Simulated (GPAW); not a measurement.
# TaSe₂: near-edge structure at the Se K edge

TaSe₂ in the trigonal space group R3m, with a = 3.472 Å and c = 20.218 Å. The absorbing Se atom has three Ta at 2.61 Å as nearest neighbours. The Se K edge was computed with LDA in GPAW, from dipole transitions into the empty bands. One of the 12 atoms of the repeated cell carries a core hole, and the excited electron sits in the lowest empty state. Each line is drawn as a Gaussian of 2.33 eV full width that widens to 3.5 eV at 25 eV.

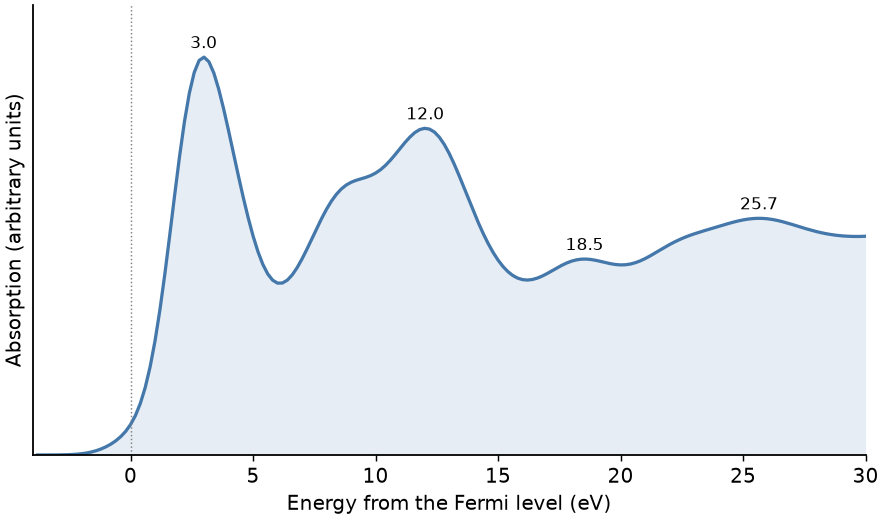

The curve peaks 3.0 eV above the Fermi level, with others at 12.0 eV, 18.5 eV and 25.7 eV. Half of the greatest height is reached at 1.5 eV. The holes repeat every 6.9 Å, close enough that they may still act on each other. The crystal has two inequivalent Se sites; this is the curve of one of them, while a measurement adds them all. This is not the usual form of TaSe₂, which has the space group P6₃/mmc.

What the underlying runs cost (GPAW, LDA, TaSe2, cutoff 430 eV), all on 4 MPI ranks of Arm Neoverse V2, shared host:

| run | atoms | k-mesh | spectrum's k-mesh | empty bands | core hole | wall time |
| --- | --- | --- | --- | --- | --- | --- |
| SCF | 3 | 8×8×8 | – | – | – | 66 s |
| core-level spectrum | 12 | 4×4×4 | 5×5×5 | 190 | XCH | 8.5 min |
